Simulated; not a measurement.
# MgHg2P2 (model structure): what the settings do to the optical spectrum

Settings are changed, step by step, from a base run on MgHg2P2 (model structure). The cell was made here by substitution or stacking, whether or not such a phase is known. It was built so: All Ca replaced by Mg and Cd replaced by Hg in the P-3m1 structure of CaCd2P2.

Method: DFT, PBE, plane-wave PAW, default files, scalar-relativistic, independent-particle optical response without local fields.

## Step 1: Set-up

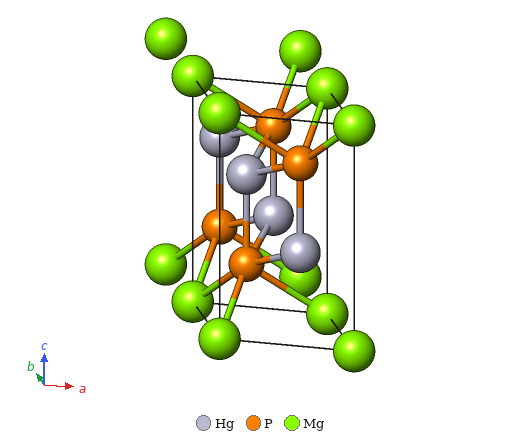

The cell as given, slightly off an axis (mercury light grey, phosphorus orange, magnesium green). 1×2×1 cells are drawn. Bonds to atoms that aren't drawn are left out. Some periodic images of atoms are drawn too.

## Step 2: Relaxation

Spectra hang on bond lengths, so the cell is first brought to its minimum.

This step: DFT, PBE, plane-wave PAW, default files, scalar-relativistic, relaxation.

The input, input.yaml:

```yaml
crystal:
  lattice:
    - [3.94203142, 0.0, 0.0]
    - [-1.97101571, 3.41389935, 0.0]
    - [0.0, 0.0, 6.48034204]
  atoms:
    - { symbol: Hg, position: [0.66666667, 0.33333333, 0.3631] }
    - { symbol: Hg, position: [0.33333333, 0.66666667, 0.6369] }
    - { symbol: P, position: [0.66666667, 0.33333333, 0.7595] }
    - { symbol: P, position: [0.33333333, 0.66666667, 0.2405] }
    - { symbol: Mg, position: [0.0, 0.0, 0.0] }
kpoints:
  mp_grid: { grid: [7, 7, 4] }
scf:
  occupations: { method: fermi_dirac, width: 0.05 }
hamiltonian:
  xc: pbe
  pseudopotentials: { kind: paw }
output:
  forces: true
  stress: true
relax:
  f_tol: 0.02
  max_steps: 50
  cell: {}
```

Started as:

```bash
$ dft run input.yaml --threads 4 --pin off --max-ram 8192MiB --backend cpu --events-out ev --progress --plain --runs-dir out
```

Numbers of over 12 decimals in the logs are rounded to 6 here.

Output:

```text
Engine: dft, x86_64-unknown-linux-gnu
Pseudopotentials: kind: paw
Pseudopotential: Hg, paw, valence charge 20, recommended cutoff 420 eV (normal), Hg.paw
Pseudopotential: P, paw, valence charge 5, recommended cutoff 420 eV (normal), P.paw
Pseudopotential: Mg, paw, valence charge 10, recommended cutoff 420 eV (normal), Mg.paw
Functional definition: PBE
  parameter kappa = 0.804
[...]
cell:  # Å, volume = 107.3360 Å³
    - [4.208047, 0.0, 0.0]
    - [-2.104024, 3.644276, 0]
    - [0.0, 0, 6.999283]
  atoms:
    - { symbol: Hg, position: [0.666667, 0.333333, 0.357148] }
    - { symbol: Hg, position: [0.333333, 0.666667, 0.642852] }
    - { symbol: P, position: [0.666667, 0.333333, 0.791324] }
    - { symbol: P, position: [0.333333, 0.666667, 0.208676] }
    - { symbol: Mg, position: [0, 0, 0] }
[key lines of the parts left out:]
SCF converged after 6 iterations
Free energy (F): -31061.835330 eV
Fermi energy:    10.222365 eV
P = ⅓ Tr σ = 0.0016 GPa (0.016 kbar)
```

The job ended after 8.5 s (4 threads of Intel Xeon Platinum 8488C (Sapphire Rapids), shared host; peak memory 0.54 GiB; 26 s of CPU time).

The steps of the relaxation:

```
step  energy less that of the first step (eV)  largest force component (eV/Å)  pressure (GPa)  volume (Å³)
   1                                   0.0000                          3.0712           27.89        87.21
   2                                  -1.6870                          0.7273            6.61        99.83
   3                                  -1.8618                          0.3550            1.70       105.49
   4                                  -1.8929                          0.0610            0.22       106.91
   5                                  -1.8938                          0.0016            0.00       107.11
  6*                                  -1.9026                          0.0009            0.12       107.11
   7                                  -1.9026                          0.0025            0.00       107.34
  8*                                  -1.9027                          0.0025            0.00       107.34
```

Relaxation steps marked * repeat the geometry before them on a plane-wave basis chosen anew for their cell, so energy and pressure can jump there.

The run keeps the 12 symmetry operations that it works with, so distortions that break them were not tested.

```
conventional cell, symmetrised  before  after   change
                         a (Å)   3.942  4.208   +6.7 %
                         b (Å)   3.942  4.208   +6.7 %
                         c (Å)   6.480  6.999   +8.0 %
              volume (Å³/atom)   17.44  21.47  +23.1 %
```

The atoms that moved most (Å, as changes of fractional coordinates times the final cell):

```
atom     dx     dy      dz  length
  P3  0.000  0.000   0.223   0.223
  P4  0.000  0.000  -0.223   0.223
 Hg2  0.000  0.000   0.042   0.042
 Hg1  0.000  0.000  -0.042   0.042
```

The relaxed structure:

```xyz
5
Lattice="4.2080 0.0000 0.0000 -2.1040 3.6443 0.0000 0.0000 0.0000 6.9993" Properties=species:S:1:pos:R:3 pbc="T T T"
Hg    2.1040    1.2148    2.4998
Hg    0.0000    2.4295    4.4995
P     2.1040    1.2148    5.5387
P     0.0000    2.4295    1.4606
Mg    0.0000    0.0000    0.0000
```

The relaxation ends with a largest force component of 0.0025 eV/Å and a pressure of 0.00 GPa.

## Step 3: Spectrum

With the density converged, the vertical transitions are summed over the zone.

This step: DFT, PBE, plane-wave PAW, default files, scalar-relativistic, independent-particle optical response without local fields.

The input, input.yaml:

```yaml
crystal:
  lattice:
    - [4.2080471838, 0.0, 0.0]
    - [-2.1040235919, 3.6442757615, 0.0]
    - [0.0, 0.0, 6.9992828524]
  atoms:
    - { symbol: Hg, position: [0.6666666667, 0.3333333333, 0.3571483712] }
    - { symbol: Hg, position: [0.3333333333, 0.6666666667, 0.6428516288] }
    - { symbol: P, position: [0.6666666667, 0.3333333333, 0.7913235482] }
    - { symbol: P, position: [0.3333333333, 0.6666666667, 0.2086764518] }
    - { symbol: Mg, position: [0.0, 0.0, 0.0] }
kpoints:
  mp_grid: { grid: [6, 6, 3] }
scf:
  occupations: { method: fermi_dirac, width: 0.05 }
hamiltonian:
  xc: pbe
  pseudopotentials: { kind: paw }
output:
  optics:
    e_range: [0, 22]
    de: 0.05
    sigma: 0.2
    drude_damping: 0.1
    nscf_kmesh: { grid: [9, 9, 5] }
    bands: { spectra_wanted_up_to: 22 }
```

Output:

```text
[...]
Crystal: 5 atoms, lattice volume = 107.336 Å³
Basis set: ecut = 420 eV, 2069 PW (Γ)
Bands: 36, of which v1, the nominal top of the filled ones, is band 30 counted from 1 (29 counted from 0)
[...]
k-points: 17 of 108
[...]
SCF 1 converged in 9 iterations: F = -31061.810799 eV  dr2 = 2.23e-12
[...]
SCF converged after 9 iterations
Free energy (F): -31061.810799 eV
[...]
Fermi energy:    10.162996 eV
[...]
(head of the table of spectra)
# intraband_term = drude
# n_periodic_directions = 3
# eps1_interband_at_0(xx yy zz xy xz yz) = 60.270093 60.270093 34.515106 -0.000000 -0.000000 -0.000000
# eps1_interband_at_0_completed(xx yy zz) = 60.329312 60.329312 34.574632
# k_sum = mesh_cells
# eps2_relative_error = 0.0003
# drude_weight_relative_error = 0.0013
# eps1_interband_at_0_relative_error = 0.0070
# f_sum_interband_n_eff(xx yy zz) = 38.151860 38.151860 38.123751
# f_sum_interband_n_eff_momentum_only(xx yy zz) = 27.265838 27.265838 27.291770
# fermi_ev = 10.187184
# fermi_mp_grid = 9 9 5
# fermi_mp_shift = 0 0 0
# occupation_method = fermi_dirac
# smearing_width_ev = 5e-2
# drude_damping_ev = 1e-1
# drude_plasma_energy_squared_ev2(xx yy zz xy xz yz) = 4.760098 4.760098 4.358089 0.000000 0.000000 0.000000
# drude_plasma_energy_ev(xx yy zz) = 2.181765 2.181765 2.087604
# f_sum_intraband_n_eff(xx yy zz) = 0.370550 0.370550 0.339255
# f_sum_n_eff(xx yy zz) = 38.522410 38.522410 38.463007 of n_electrons = 60.000000
```

Wall time 3.9 min (4 threads); peak memory 1.9 GiB; 15 min of CPU time.

Numbers from this step:

```
main peak of the optical conductivity above 1 eV, first axis : 4.111 eV
centre of weight of the strongest loss peak in the window    : 14.98 eV
Drude plasma energy, first axis                              : 2.182 eV
bands summed                                                 : 98
spectra valid up to                                          : 33.70 eV
program's estimate of the k-sum error in Im epsilon          : 0.03 %
electrons in the f-sum                                       : 38.52
```

The Im ε has structure finer than the step of the table below, so its rows give means over 2 eV, whole bins alone (the curve runs from 0.3 to 22 eV). Peaks (eV: height): E ∥ x or y 2.1: 24.5; E ∥ z 1.9: 37.8.

Im ε against photon energy; means over each step:

```
photon energy (eV)  E ∥ x or y  E ∥ z
                 2        18.6   23.4
                 4        12.7   11.3
                 6        5.50   4.78
                 8        2.60   2.58
                10        1.29   1.24
                12       0.871  0.963
                14       0.760  0.799
                16       0.549  0.590
                18       0.580  0.636
                20       0.486  0.530
```

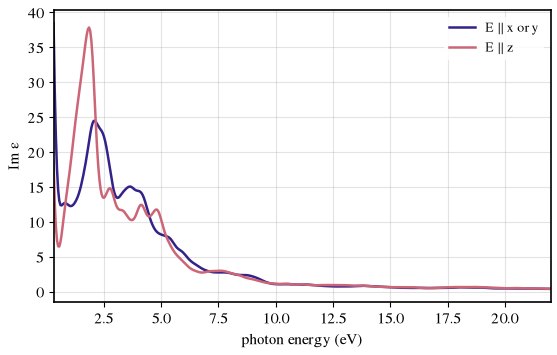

Im ε, plotted against photon energy.

## Step 4: Sum at the mesh points, 9×9×5

How good is the plain sum over mesh points?

input.yaml: that of step 3 with these lines changed.

```diff
@@ -25,2 +25,3 @@
     nscf_kmesh: { grid: [9, 9, 5] }
+    kdotp_interpolation: "off"
     bands: { spectra_wanted_up_to: 22 }
```

Output:

```text
[...]
Crystal: 5 atoms, lattice volume = 107.336 Å³
Basis set: ecut = 420 eV, 2069 PW (Γ)
Bands: 36, of which v1, the nominal top of the filled ones, is band 30 counted from 1 (29 counted from 0)
[...]
k-points: 17 of 108
[...]
SCF 1 converged in 9 iterations: F = -31061.810799 eV  dr2 = 2.23e-12
[...]
SCF converged after 9 iterations
Free energy (F): -31061.810799 eV
[...]
Fermi energy:    10.162996 eV
[...]
(head of the table of spectra)
# intraband_term = drude
# n_periodic_directions = 3
[...]
# eps1_interband_at_0_completed(xx yy zz) = 167.559665 167.559665 28.547976
# k_sum = mesh_points (output.optics.kdotp_interpolation: off)
# f_sum_interband_n_eff(xx yy zz) = 38.493768 38.493768 38.158345
# f_sum_interband_n_eff_momentum_only(xx yy zz) = 27.601138 27.601138 27.336163
# fermi_ev = 10.190085
# fermi_mp_grid = 9 9 5
# fermi_mp_shift = 0 0 0
# occupation_method = fermi_dirac
# smearing_width_ev = 5e-2
# intraband_participation_number = 31.584470 of 405 mesh points
# drude_damping_ev = 1e-1
[...]
# drude_plasma_energy_ev(xx yy zz) = 1.373119 1.373119 1.789616
# intraband_mesh_error_estimate(xx yy zz lowest highest) = -0.682919 -0.682919 -0.489928 -0.682919 -0.489928
# f_sum_intraband_n_eff(xx yy zz) = 0.146773 0.146773 0.249316
# f_sum_n_eff(xx yy zz) = 38.641431 38.641431 38.407661 of n_electrons = 60.000000
# n_bands = 98
```

It took 11 s on 4 threads; peak memory 0.89 GiB.

Read-outs, printed or worked out from the files:

| Quantity | Value |
| --- | --- |
| centre of weight of the strongest loss peak in the window | 15.04 eV |
| Drude plasma energy, first axis | 1.373 eV |
| spectra valid up to | 33.77 eV |
| electrons in the f-sum | 38.64 |

The sum runs over mesh points 0.19 Å⁻¹ apart with no interpolation, so peaks are partly noise of the mesh, and the Drude plasma energy, a sum over the Fermi surface, isn't converged.

The Im ε, E ∥ x or y has structure finer than the step of the table below, so its rows give means over 1 eV, whole bins alone (the curve runs from 0.3 to 22 eV). Peaks (eV: height): base run 2.1: 24.5; sum at the mesh points, 9×9×5 1.9: 27.4.

The runs together, line E ∥ x or y. Table of Im ε, E ∥ x or y by photon energy; means over each step:

```
photon energy (eV)  base run  sum at the mesh points, 9×9×5
                 1      12.9                           16.3
                 2      21.6                           22.8
                 3      15.9                           15.4
                 4      13.9                           13.4
                 5      8.42                           8.83
                 6      5.39                           5.26
                 7      3.11                           3.12
                 8      2.62                           2.60
                 9      2.09                           2.08
                10      1.15                           1.14
                11      1.03                           1.04
                12     0.855                          0.859
                13     0.761                          0.753
                14     0.795                          0.800
                15     0.636                          0.642
                16     0.539                          0.529
                17     0.532                          0.536
                18     0.596                          0.594
                19     0.562                          0.566
                20     0.473                          0.473
                21     0.448                          0.445
```

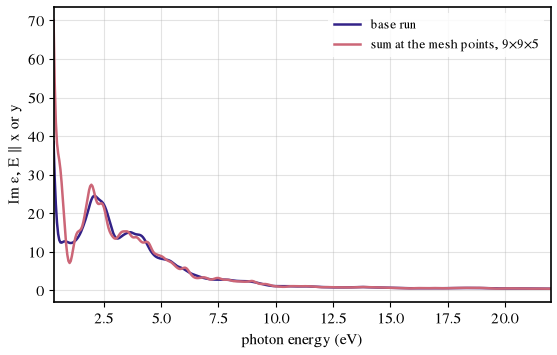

Im ε, E ∥ x or y against photon energy.

The Drude plasma energy along the first axis goes from 2.18 to 1.37 eV and the centre of weight of the strongest loss peak stays at 15.0 eV, in 4.7 % of the base run's time.

## Step 5: Norm-conserving files

Against step 3, at the same geometry, the potentials and the cutoff change.

Another family of potentials for the same physics.

This step: DFT, PBE, plane waves, norm-conserving files, scalar-relativistic, independent-particle optical response without local fields.

input.yaml: that of step 4 with these lines changed.

```diff
@@ -17,3 +17,3 @@
   xc: pbe
-  pseudopotentials: { kind: paw }
+  pseudopotentials: { kind: nc }
 output:
@@ -25,3 +25,2 @@
     nscf_kmesh: { grid: [9, 9, 5] }
-    kdotp_interpolation: "off"
     bands: { spectra_wanted_up_to: 22 }
```

The cutoff isn't typed and follows the default for these files.

Output:

```text
[...]
Crystal: 5 atoms, lattice volume = 107.336 Å³
Basis set: ecut = 1142.878222 eV, 9465 PW (Γ)
Bands: 36, of which v1, the nominal top of the filled ones, is band 30 counted from 1 (29 counted from 0)
[...]
k-points: 17 of 108
[...]
SCF 1 converged in 7 iterations: F = -11054.396559 eV  dr2 = 1.53e-8
[...]
SCF converged after 7 iterations
Free energy (F): -11054.396559 eV
[...]
Fermi energy:    10.157466 eV
[...]
(head of the table of spectra)
# intraband_term = drude
# n_periodic_directions = 3
[...]
# eps1_interband_at_0_completed(xx yy zz) = 60.736295 60.736295 34.735366
# k_sum = mesh_cells
# eps2_relative_error = 0.0003
# drude_weight_relative_error = 0.0013
# eps1_interband_at_0_relative_error = 0.0075
# f_sum_interband_n_eff(xx yy zz) = 39.018099 39.018099 38.946306
# f_sum_interband_n_eff_momentum_only(xx yy zz) = 39.829128 39.829128 39.798460
# fermi_ev = 10.181302
# fermi_mp_grid = 9 9 5
# fermi_mp_shift = 0 0 0
# occupation_method = fermi_dirac
# smearing_width_ev = 5e-2
# drude_damping_ev = 1e-1
[...]
# drude_plasma_energy_ev(xx yy zz) = 2.197382 2.197382 2.097951
# f_sum_intraband_n_eff(xx yy zz) = 0.375874 0.375874 0.342627
# f_sum_n_eff(xx yy zz) = 39.393973 39.393973 39.288933 of n_electrons = 60.000000
```

It took 4.2 min on 4 threads; peak memory 2.8 GiB; 15 min of CPU time.

This step gave:

- main peak of the optical conductivity above 1 eV, first axis: 4.113 eV
- centre of weight of the strongest loss peak in the window: 14.96 eV
- Drude plasma energy, first axis: 2.197 eV
- bands summed: 100
- spectra valid up to: 33.88 eV
- electrons in the f-sum: 39.39

The Im ε, E ∥ x or y has structure finer than the step of the table below, so its rows give means over 2 eV, whole bins alone (the curve runs from 0.3 to 22 eV). Peaks (eV: height): base run 2.1: 24.5; norm-conserving files 2.1: 24.5.

The runs together, line E ∥ x or y. Table of Im ε, E ∥ x or y by photon energy; means over each step:

```
photon energy (eV)  base run  norm-conserving files
                 2      18.6                   18.6
                 4      12.7                   12.7
                 6      5.50                   5.51
                 8      2.60                   2.61
                10      1.29                   1.30
                12     0.871                  0.876
                14     0.760                  0.766
                16     0.549                  0.553
                18     0.580                  0.585
                20     0.486                  0.490
```

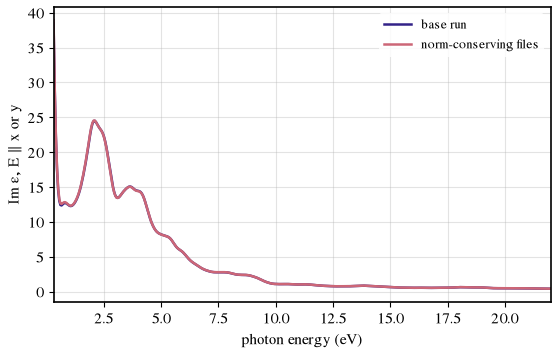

Im ε, E ∥ x or y against photon energy.

The conductivity's main peak above 1 eV stays at 4.11 eV, the Drude plasma energy along the first axis goes from 2.18 to 2.20 eV and the centre of weight of the strongest loss peak stays at 15.0 eV, at about the same cost.

(Continued in part 2 of 2.)

[Logs are printed without paths, hosts, clocks, repeated set-up lines and the standing remarks that a program may print on its own settings, such as how far it seeks lower states.]

[Hosts, paths, dates, database ids (printed as entryN), source tags and the programs' standing remarks are cut or masked in the printed files.]
